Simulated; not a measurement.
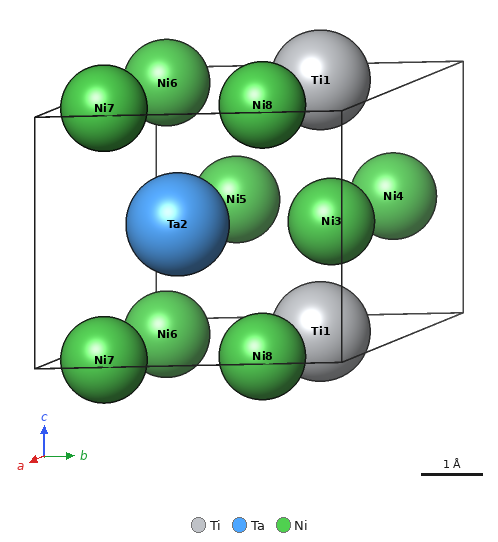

Fig. 1: The structure as given in the input (spheres-only view of the cell of the calculation, seen slightly off an axis; atoms are numbered from 1 in the order of the input). An atom can appear more than once, as a periodic image.

## Run report: TaTiNi$_{6}$, single-point calculation

System: TaTiNi$_{6}$ (P-6m2, 8 atoms in the cell).
Method: DFT LDA, scalar-relativistic, plane waves, PAW, no spin polarisation.

The structure derives from a Materials Project entry. Figures and captions count atoms from 1; the log counts them from 0 in places.

The input
```yaml
crystal:
  lattice:
    - [5.0788047927, 0.0, 0.0]
    - [-2.5394023964, 4.3983739714, 0.0]
    - [0.0, 0.0, 4.19654118]
  atoms:
    - { symbol: Ti, position: [0.33333333, 0.66666667, 0.0] }
    - { symbol: Ta, position: [0.66666667, 0.33333333, 0.5] }
    - { symbol: Ni, position: [0.6738987, 0.83694935, 0.5] }
    - { symbol: Ni, position: [0.16305065, 0.83694935, 0.5] }
    - { symbol: Ni, position: [0.16305065, 0.3261013, 0.5] }
    - { symbol: Ni, position: [0.32272158, 0.16136079, 0.0] }
    - { symbol: Ni, position: [0.83863921, 0.16136079, 0.0] }
    - { symbol: Ni, position: [0.83863921, 0.67727842, 0.0] }
basis:
  ecutwfc: 420
  fft_grid_basis: typed
kpoints:
  mp_grid: { grid: [9, 9, 8] }
hamiltonian:
  xc: lda
  pseudopotentials: { kind: paw }
scf:
  occupations: { method: gaussian, width: 0.05 }
  n_extra_bands: 8
output:
  forces: true
  stress: false
  eigenvalues: true
  bader: false
  write_density: false
  volumetric_format: npy
  band_densities:
    - { e_range: [-0.25, 0.25] }
    - { e_range: [-1.2, 0.0] }
    - { e_range: [0.0, 1.2] }
    - { e_range: [-9.16, -6.1] }
    - { e_range: [-6.1, -3.05] }
  dos:
    e_range: [-30, 8]
    de: 0.02
    method: { smearing: { sigma: 0.03, scheme: gaussian } }
    projected: { site_lists: { Ni: [Ni], Ta: [Ta], Ti: [Ti] } }
checkpoint:
  read: start.run
  write: ck
  compress: false
  write_wavefunctions: false
  write_every: 100000
```

Command:
```bash
dft run input.yaml --threads 2 --pin off --max-ram 4096MiB --backend cpu --events-out ev --progress --plain --runs-dir out
```

What the program printed
```
scf.n_extra_bands = 8 over 67 filled bands (N_el = 133.0): the run solves 75 bands
Engine: dft, x86_64-unknown-linux-gnu
Pseudopotentials: kind: paw
Pseudopotential: Ti, paw, valence charge 12, recommended cutoff 420 eV (normal), Ti.paw
Pseudopotential: Ta, paw, valence charge 13, recommended cutoff 420 eV (normal), Ta.paw
Pseudopotential: Ni, paw, valence charge 18, recommended cutoff 420 eV (normal), Ni.paw
Functional definition: SPW92
  exchange = slater_x
  correlation = pw_c
Crystal: 8 atoms, lattice volume = 93.744 Å³
Basis set: ecut = 420 eV, 1845 PW (Γ)
Bands: 75, of which v1, the nominal top of the filled ones, is band 67 counted from 1 (66 counted from 0)
Symmetry: 12 space group operations
Space group: P-6m2 (ITA 187), of the structure as read, at distance tolerance 4.5e-5 Å
k-points: 60 of 648 (time reversal used)
Non-local potential: Ti, projectors of the file, l = 0: 3, l = 1: 2, l = 2: 3, l = 3: 1
Non-local potential: Ta, projectors of the file, l = 0: 3, l = 1: 2, l = 2: 2, l = 3: 1
Non-local potential: Ni, projectors of the file, l = 0: 3, l = 1: 2, l = 2: 3, l = 3: 1
PAW form: soft (Blöchl's): semilocal exchange-correlation on the pseudo side does not see the compensation charge
PAW frozen core: Ti, regenerated for the run's functional, and the local potential with it (the file was generated under x = pbe(κ = 0.804, μ = 0.2195149727645171), c = pbe(β = 0.06672455060314922))
PAW frozen core: Ta, regenerated for the run's functional, and the local potential with it (the file was generated under x = pbe(κ = 0.804, μ = 0.2195149727645171), c = pbe(β = 0.06672455060314922))
PAW frozen core: Ni, regenerated for the run's functional, and the local potential with it (the file was generated under x = pbe(κ = 0.804, μ = 0.2195149727645171), c = pbe(β = 0.06672455060314922))
PAW one-centre angular grid: Ti, 590 points (default); XC on 64 Gauss nodes
PAW one-centre angular grid: Ta, 590 points (default); XC on 64 Gauss nodes
PAW one-centre angular grid: Ni, 590 points (default); XC on 64 Gauss nodes
Initial density: read from a saved state, or passed on in memory by an earlier SCF of this step, an earlier step, the calling program or the single point that the run made first
Stability of the state it starts from, as read at its close in the unpolarized treatment: not read negative (Ritz values of 1 − χ₀K, real part plus size of imaginary part, from 0.82 to 1.2, by its mixing steps under the symmetry group of the SCF that read it)
Initial wavefunctions: pseudopotential atomic-orbital guess
Functional: x = slater, c = lda
iter 1 solved again at ethr=1.05e-7 eV; its pass at ethr=3.10e-3 eV (dr2=1.40e-4 eV) is discarded
SCF iter   1: F=—  HF=-46776.802802 eV  |F-HF|=—  |Δ(HF+E_count)|=         —  Δρ=3.58e-6  dr2=1.16e-8  ethr=1.05e-7  ⟨swp⟩=3.0  Hψ=26876  notcnv=0
eigensolver tolerance schedule: the retry pair's looser diagonalisation over-reported the residual by 11990.44 of it (diagonalisation noise at 0.68 of the residual, at the tolerance the schedule requests for it); recorded, not acted on — ethr = c·dr2/N_el stays at c = 1.0e-1
preconditioner: auto → Kerker (q_TF=auto, 2.892 Å⁻¹)  [metal: Δε(μ)=0.010 eV  Ē_g=3.965 eV  σ=0.050 eV  W_gap=0.11  n_scr=44 (ndim 8)  ℏωp=31.9 eV  f_vac=0.000  D(μ)=5.71/eV (n_scr^D=70)]
SCF iter   2: F=—  HF=-46776.802811 eV  |F-HF|=—  |Δ(HF+E_count)|=   8.48e-6  Δρ=1.20e-6  dr2=2.54e-9  ethr=8.76e-12  ⟨swp⟩=7.1  Hψ=20472  notcnv=0
SCF iter   3: F=-46776.802811 eV  HF=-46776.802811 eV  |F-HF|=1.25e-9  |Δ(HF+E_count)|=  4.87e-10  Δρ=1.08e-6  dr2=1.45e-9  ethr=1.91e-12  ⟨swp⟩=2.0  Hψ=14026  notcnv=0
SCF 1 converged in 3 iterations: F = -46776.802811 eV  dr2 = 1.45e-9
  greatest PAW one-centre occupation: 1.001 electrons in one spin orbital (limit 2), on the Ni atom at site 3 (counted from 0), in its partial waves of l = 1
NSCF: frozen V_eff on 60 k-points
SCF converged after 3 iterations
Free energy (F): -46776.802811 eV
Harris-Foulkes:  -46776.802811 eV  (|F-HF|=1.25e-9)
Internal energy: -46776.795668 eV  (E = F + TS)
E sigma→0 (E₀):  -46776.799239 eV
Entropy (-TS):   -0.007143 eV (-0.893 meV/atom)
Fermi energy:    18.872422 eV
--- Per-component energies (eV) ---
  E_band       = -1855.391189
  E_kinetic    = 2349.011823
  E_local      = -22849.514051  (includes V_loc(G=0)·N_el)
  E_nonlocal   = 3853.892687
  E_hartree    = 9608.937631
  E_xc         = -827.398795
  E_vxc        = -991.066962  (∫ρ·V_xc dr)
  E_paw        = -18521.806103  (= ΣΔE_a)
  E_vpaw       = -3435.588772  (= ΣTr[D̂ρ^β])
  E_aug_tail   = 0.002892  (compensation charges beyond the density's cutoff)
  E_ewald      = -20393.111328
  E_core_change = 3.189576  (= ΣΔE_core)
  E_smearing   = -0.007143  (= −TS)
  E_closure    = 0.000000  (closes the sum)
  Σ components = -46776.802811   (vs F -46776.802811, Δ=0.00e0)
--- Forces (eV/Å), atoms counted from 1 ---
  atom   1  Ti    -0.00000000    -0.00000000    -0.00000000
  atom   2  Ta     0.00000000     0.00000000     0.00000000
  atom   3  Ni    -0.00570152    -0.00329177    -0.00000000
  atom   4  Ni     0.00570152    -0.00329177     0.00000000
  atom   5  Ni    -0.00000000     0.00658355    -0.00000000
  atom   6  Ni     0.02252457     0.01300456     0.00000000
  atom   7  Ni    -0.02252457     0.01300456    -0.00000000
  atom   8  Ni     0.00000000    -0.02600913     0.00000000
  max |Σ_I F_I| component: 4.86e-17 eV/Å
--- Band table (eV; the first three rows and the last of 60) ---
  k-point 0: bands = ["-83.8181", "-83.8001", "-83.8001", "-83.7981", "-83.7874", "-83.7874", "-49.3128", "-44.7822", "-44.7822", "-44.7301", "-44.7144", "-44.6768", "-44.6768", "-44.6722", "-44.6363", "-44.6090", "-44.5937", "-44.5937", "-44.5782", "-44.5782", "-44.5566", "-44.5566", "-44.5106", "-44.5106", "-44.4968", "-37.7919", "-15.8863", "-15.8863", "-15.7899", "-14.3975", "-14.3975", "-14.3126", "9.7275", "13.6158", "13.8380", "13.8380", "14.4714", "14.4714", "14.5837", "14.5837", "14.5955", "14.7555", "14.9859", "16.3162", "16.4081", "16.4977", "16.4977", "16.6142", "16.6142", "16.7177", "16.7177", "16.8240", "16.8821", "16.8821", "17.0191", "17.0405", "17.0405", "17.0697", "17.0697", "17.4942", "17.4942", "17.7801", "18.1491", "18.2326", "18.2768", "18.6189", "19.5060", "19.5060", "19.7756", "19.7756", "20.2668", "20.2668", "20.8094", "20.8094", "22.0911"]
  k-point 1: bands = ["-83.8175", "-83.7998", "-83.7998", "-83.7988", "-83.7876", "-83.7876", "-49.3128", "-44.7832", "-44.7832", "-44.7296", "-44.7143", "-44.6783", "-44.6783", "-44.6747", "-44.6298", "-44.6095", "-44.5909", "-44.5909", "-44.5782", "-44.5782", "-44.5565", "-44.5565", "-44.5111", "-44.5111", "-44.5008", "-37.7917", "-15.8859", "-15.8859", "-15.7920", "-14.3974", "-14.3974", "-14.3140", "9.8854", "13.5701", "13.7449", "13.7449", "14.3204", "14.3204", "14.5304", "14.6982", "14.9412", "14.9412", "15.2231", "16.0004", "16.0004", "16.0215", "16.4653", "16.6013", "16.6013", "16.6315", "16.8387", "16.8387", "16.9040", "16.9040", "16.9916", "16.9916", "17.4940", "17.4940", "17.5718", "17.5800", "17.5800", "17.7183", "18.1267", "18.1727", "18.2735", "18.2969", "19.4961", "19.4961", "19.7841", "19.7841", "20.2758", "20.2758", "20.6807", "20.6807", "21.9326"]
  k-point 2: bands = ["-83.8158", "-83.8005", "-83.7992", "-83.7992", "-83.7882", "-83.7882", "-49.3130", "-44.7855", "-44.7855", "-44.7284", "-44.7142", "-44.6816", "-44.6816", "-44.6791", "-44.6143", "-44.6107", "-44.5842", "-44.5842", "-44.5784", "-44.5784", "-44.5562", "-44.5562", "-44.5124", "-44.5124", "-44.5120", "-37.7914", "-15.8848", "-15.8848", "-15.7971", "-14.3970", "-14.3970", "-14.3172", "10.3430", "13.3673", "13.6189", "13.6189", "14.2187", "14.2187", "14.4088", "14.7388", "15.3535", "15.3535", "15.5105", "15.5436", "15.5436", "15.6204", "16.5116", "16.5857", "16.5857", "16.6322", "16.8377", "16.8377", "16.9867", "16.9867", "17.0724", "17.0962", "17.0962", "17.6282", "17.6282", "17.9048", "18.0706", "18.0706", "18.1697", "18.1931", "18.2644", "18.5636", "19.4585", "19.4585", "19.8159", "19.8159", "20.1178", "20.1178", "20.5568", "20.5568", "21.5795"]
  k-point 59: bands = ["-83.8072", "-83.8032", "-83.7996", "-83.7982", "-83.7937", "-83.7893", "-49.3152", "-44.7793", "-44.7678", "-44.7473", "-44.6780", "-44.6758", "-44.6722", "-44.6432", "-44.6264", "-44.6168", "-44.6052", "-44.5914", "-44.5820", "-44.5776", "-44.5707", "-44.5568", "-44.5292", "-44.5195", "-44.5142", "-37.7890", "-15.8966", "-15.8965", "-15.8055", "-14.4038", "-14.4024", "-14.3212", "13.5342", "13.7662", "13.7754", "14.0834", "14.1245", "14.2056", "15.4366", "15.4821", "15.4948", "15.5009", "15.6997", "15.7639", "15.7791", "15.8097", "15.8436", "15.9510", "16.1637", "16.1914", "16.2480", "16.2936", "16.3191", "16.3300", "16.5575", "16.6772", "17.1534", "17.1951", "17.3254", "17.4591", "17.4663", "17.5060", "17.5307", "17.6246", "18.0696", "18.1153", "18.6153", "18.6320", "19.5006", "19.5720", "19.8931", "19.9010", "20.5455", "20.7244", "21.2411"]
--- Band densities, each state counted as filled ---
  window                                       electrons  max residual (eV)  cut levels
  e_range: [-0.25, 0.25]                        2.129630             1.1e-4           0
  e_range: [-1.2, 0]                            8.614198             4.4e-6           0
  e_range: [0, 1.2]                             9.456790             3.3e-6           0
  e_range: [-9.16, -6.1]                        2.274691             2.0e-6           0
  e_range: [-6.1, -3.05]                       23.617284             2.3e-6           0
```

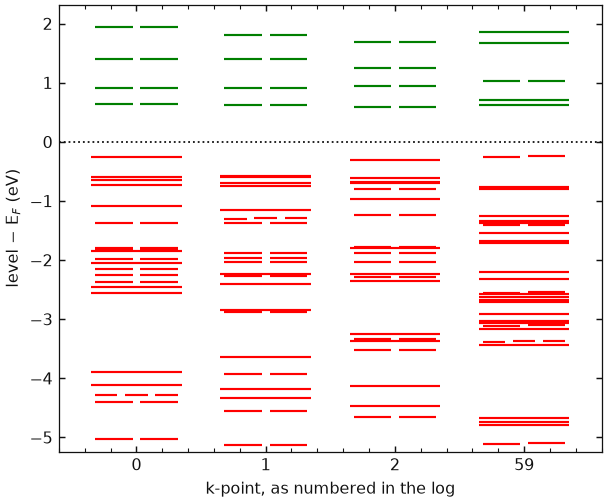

Fig. 2: Kohn–Sham levels near the Fermi level (dotted) at the few k-points that the log prints; levels within 0.02 eV of each other stand side by side. The system is metallic on the full mesh.

Summary

| quantity | value |
| --- | --- |
| outcome | converged |
| space group (tolerance 0.01 Å) | P-6m2 (187) |
| electrons treated | 133 |
| free energy | −46776.8028 eV |
| Fermi energy | 18.872 eV |
| gap on the k-point mesh | none (metallic) |
| largest force (length of the vector) | 0.026 eV/Å |
| hardware | 2 threads of Intel Xeon @ 2.70GHz, 189 GiB of memory available, shared host |
| wall time | 33 s (CPU time 64 s) |
| peak memory | 0.72 GiB |

Remarks

The run has no spin polarisation, so a magnetic state may lie lower. Spin–orbit coupling is left out, which matters for Ta.
